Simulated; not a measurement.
# Single-point calculation, with input and output: ZnSe

System: ZnSe (F-43m, 2 atoms in the cell).
Method: DFT r2SCAN, scalar-relativistic, plane waves, PAW, no spin polarisation.

The structure derives from a Materials Project entry. Figures and captions count atoms from 1; the log counts them from 0 in places.

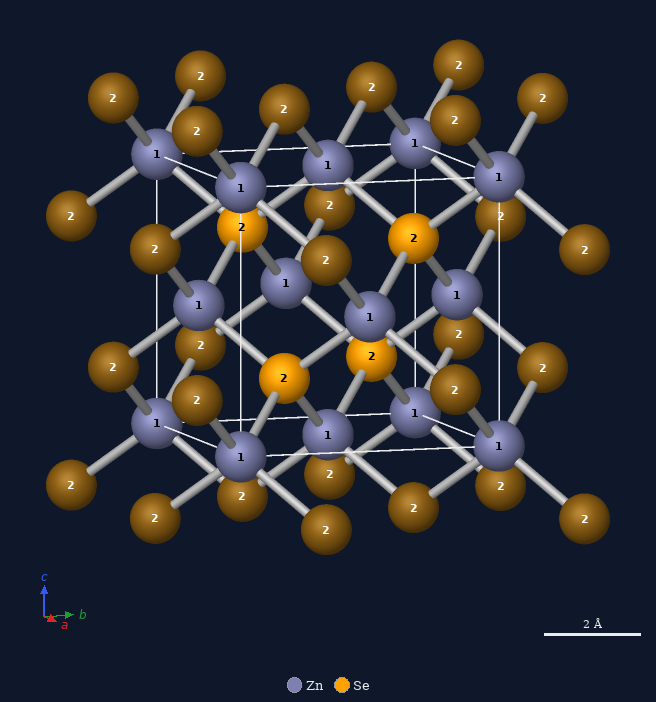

Fig. 1: The input geometry (ball-and-stick view of the cell 4 times as large as that of the calculation, set on its symmetry axes, seen slightly off an axis; neighbours outside the cell are drawn fainter; atoms are numbered from 1 in the order of the input). Near neighbours in the crystal (not all of them lie inside the picture): Zn has 4 Se at 2.45 Å; Se has 4 Zn at 2.45 Å.

### Input
```yaml
crystal:
  lattice:
    - [0.0, 2.83244254, 2.83244254]
    - [2.83244254, 0.0, 2.83244254]
    - [2.83244254, 2.83244254, 0.0]
  atoms:
    - { symbol: Zn, position: [0.0, 0.0, 0.0] }
    - { symbol: Se, position: [0.25, 0.25, 0.25] }
basis:
  ecutwfc: 500
kpoints:
  mp_grid: { grid: [6, 6, 6] }
hamiltonian:
  xc: r2scan
scf:
  occupations: { method: gaussian, width: 0.1 }
output:
  forces: true
  stress: true
  eigenvalues: true
```

Hardware: 8 threads of AMD EPYC (Zen 5), 32 GiB of memory available, shared host.

Launched with:
```bash
dft run input.yaml --threads 8 --pin off --max-ram 20480MiB --backend cpu --events-out ev --progress --plain --runs-dir out
```

### What the program printed
```
Engine: dft, x86_64-unknown-linux-gnu
Pseudopotentials: kind: paw
Pseudopotential: Zn, paw, valence charge 12, recommended cutoff 500 eV (meta_gga), Zn.paw
Pseudopotential: Se, paw, valence charge 16, recommended cutoff 500 eV (meta_gga), Se.paw
Functional definition: r2SCAN
  parameter k0 = 0.174
  parameter k1 = 0.065
  parameter a1 = 4.9479
  exchange = r2scan_x(k0 = k0, k1 = k1, a1 = a1)
  correlation = r2scan_c
Crystal: 2 atoms, lattice volume = 45.448 Å³
Basis set: ecut = 500 eV, 1139 PW (Γ), exchange–correlation on 120×120×120 points (64 copies of the dense FFT grid, shifted against one another)
Bands: 18, of which v1, the nominal top of the filled ones, is band 14 counted from 1 (13 counted from 0)
Symmetry: 24 space group operations
Space group: F-43m (ITA 216), of the structure as read, at distance tolerance 3.6e-5 Å
k-points: 16 of 216 (time reversal used)
Non-local potential: Zn, projectors of the file, l = 0: 2, l = 1: 2, l = 2: 3, l = 3: 1
Non-local potential: Se, projectors of the file, l = 0: 2, l = 1: 2, l = 2: 3, l = 3: 1
PAW form: soft (Blöchl's): semilocal exchange-correlation on the pseudo side does not see the compensation charge
PAW frozen core: Zn, regenerated for the run's functional (the file was generated under x = pbe(κ = 0.804, μ = 0.2195149727645171), c = pbe(β = 0.06672455060314922))
PAW frozen core: Se, regenerated for the run's functional (the file was generated under x = pbe(κ = 0.804, μ = 0.2195149727645171), c = pbe(β = 0.06672455060314922))
PAW one-centre angular grid: Zn, 590 points (default); XC on 261 of its mesh's 2673 points in the sphere
PAW one-centre angular grid: Se, 590 points (default); XC on 160 Gauss nodes
Initial density: superposition of atomic densities (neutral atoms: chi_scale 0, normalization atom), corrected by the library's trained network
Initial wavefunctions: pseudopotential atomic-orbital guess
Functional: x = r2scan, c = r2scan; τ floored in thin density (d = 2e-4 eV/Å³)
SCF iter   1: F=—  HF=-8805.498084 eV  |F-HF|=—  |Δ(HF+E_count)|=         —  Δρ=1.41e-2  dr2=4.18e-2  dr2_τ=5.72e-3  ethr=1.77e-3  ⟨swp⟩=5.5  Hψ=1464  notcnv=0
preconditioner: auto → none  [insulator: Δε(μ)=1.864 eV  Ē_g=12.741 eV  σ=0.100 eV  W_gap=1.00  n_scr=14 (ndim 8)  ℏωp=23.4 eV  f_vac=0.116  D(μ)=0.00/eV (n_scr^D=0)  ε∞_Penn≈4.4]
SCF iter   2: F=—  HF=-8805.497956 eV  |F-HF|=—  |Δ(HF+E_count)|=   1.28e-4  Δρ=3.19e-3  dr2=5.35e-3  dr2_τ=1.93e-4  ethr=1.49e-4  ⟨swp⟩=2.0  Hψ=608  notcnv=0
SCF iter   3: F=—  HF=-8805.494475 eV  |F-HF|=—  |Δ(HF+E_count)|=   3.48e-3  Δρ=2.72e-3  dr2=1.40e-3  dr2_τ=1.22e-5  ethr=1.91e-5  ⟨swp⟩=2.0  Hψ=465  notcnv=0
SCF iter   4: F=—  HF=-8805.494656 eV  |F-HF|=—  |Δ(HF+E_count)|=   1.82e-4  Δρ=5.58e-4  dr2=8.41e-5  dr2_τ=3.98e-6  ethr=5.02e-6  ⟨swp⟩=2.0  Hψ=543  notcnv=0
SCF iter   5: F=—  HF=-8805.494646 eV  |F-HF|=—  |Δ(HF+E_count)|=   9.81e-6  Δρ=4.03e-5  dr2=4.66e-7  dr2_τ=1.72e-8  ethr=3.00e-7  ⟨swp⟩=2.0  Hψ=512  notcnv=0
SCF iter   6: F=—  HF=-8805.494646 eV  |F-HF|=—  |Δ(HF+E_count)|=   7.27e-9  Δρ=3.44e-5  dr2=4.24e-7  dr2_τ=4.77e-9  ethr=3.57e-10  ⟨swp⟩=6.6  Hψ=1427  notcnv=0
SCF iter   7: F=-8805.494646 eV  HF=-8805.494646 eV  |F-HF|=3.03e-9  |Δ(HF+E_count)|=   3.13e-8  Δρ=9.12e-6  dr2=2.67e-8  dr2_τ=1.06e-10  ethr=3.57e-10  ⟨swp⟩=2.9  Hψ=1056  notcnv=0
SCF 1 converged in 7 iterations: F = -8805.494646 eV  dr2 = 2.67e-8
  greatest PAW one-centre occupation: 1.000 electrons in one spin orbital (limit 2), on the Se atom at site 1 (counted from 0), in its partial waves of l = 2
SCF converged after 7 iterations
Free energy (F): -8805.494646 eV
Harris-Foulkes:  -8805.494646 eV  (|F-HF|=3.03e-9)
Internal energy: -8805.494646 eV  (E = F + TS)
E sigma→0 (E₀):  -8805.494646 eV
Fermi energy:    7.425253 eV
--- Per-component energies (eV) ---
  E_band       = -399.217503
  E_kinetic    = 249.590247
  E_local      = -4395.819154  (includes V_loc(G=0)·N_el)
  E_nonlocal   = 22.946660
  E_hartree    = 2039.702434
  E_xc         = -222.235905
  E_vxc        = -159.289889  (∫ρ·V_xc dr)
  E_paw        = -3775.484432  (= ΣΔE_a)
  E_vpaw       = -204.117838  (= ΣTr[D̂ρ^β])
  E_aug_tail   = -0.000239  (compensation charges beyond the density's cutoff)
  E_vtau       = 8.075690  (kinetic-family band-sum trace: ∫τ·v_τ [+ j·A + Jᵃ·Aᵃ] dr)
  E_ewald      = -2722.246869
  E_core_change = -1.947389  (= ΣΔE_core)
  E_smearing   = -0.000000  (= −TS)
  E_closure    = 0.000000  (closes the sum)
  Σ components = -8805.494646   (vs F -8805.494646, Δ=0.00e0)
--- Forces (eV/Å), atoms counted from 1 ---
  atom   1  Zn     0.00000000    -0.00000000    -0.00000000
  atom   2  Se    -0.00000000     0.00000000     0.00000000
  max |Σ_I F_I| component: 1.43e-16 eV/Å
--- Stress (GPa, compression-positive) ---
        0.039517      -0.000000      -0.000000
       -0.000000       0.039517       0.000000
       -0.000000       0.000000       0.039517
  P = ⅓ Tr σ = 0.0395 GPa (0.395 kbar)
--- Band table (eV; the first three rows and the last of 16) ---
  k-point 0: bands = ["-41.0849", "-41.0849", "-41.0849", "-41.0789", "-41.0789", "-7.2322", "-0.2111", "-0.2111", "-0.2111", "0.1914", "0.1914", "6.4882", "6.4882", "6.4882", "8.3565", "12.8069", "12.8069", "12.8069"]
  k-point 1: bands = ["-41.0849", "-41.0849", "-41.0849", "-41.0789", "-41.0789", "-7.0509", "-0.1908", "-0.1830", "-0.1830", "0.1899", "0.1899", "4.6325", "6.2323", "6.2323", "9.5615", "12.8644", "13.2201", "13.2201"]
  k-point 2: bands = ["-41.0849", "-41.0848", "-41.0848", "-41.0789", "-41.0789", "-6.6440", "-0.1347", "-0.1347", "-0.0241", "0.1980", "0.1980", "2.3964", "5.7951", "5.7951", "9.6879", "13.4733", "13.4733", "14.6015"]
  k-point 15: bands = ["-41.0850", "-41.0847", "-41.0845", "-41.0790", "-41.0788", "-6.1285", "-0.0981", "0.0214", "0.1017", "0.2061", "0.4671", "1.7446", "3.8028", "3.8855", "11.3294", "11.7659", "15.3867", "15.6790"]
```

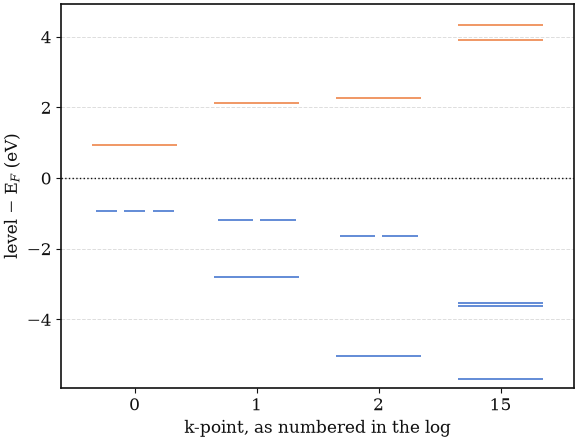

Fig. 2: Kohn–Sham levels near the Fermi level (dotted) at the few k-points that the log prints; levels within 0.02 eV of each other stand side by side. Among these points the highest filled and lowest empty levels are 1.87 eV apart, which is the gap on the mesh.

### Key numbers

```csv
quantity,value
outcome,converged
space group (tolerance 0.01 Å),F-43m (216)
electrons treated,28
free energy,−8805.4946 eV
Fermi energy,7.425 eV
gap on the k-point mesh,1.87 eV
pressure,0.04 GPa
largest force (length of the vector),under 0.001 eV/Å
peak memory,0.51 GiB
```

Run time: the r2SCAN single point behind this (2 atoms in its input) took 0.41 s on 8 threads of AMD EPYC 9R45 (Zen 5). The machine was shared, so the time is rough. The program was a development build.
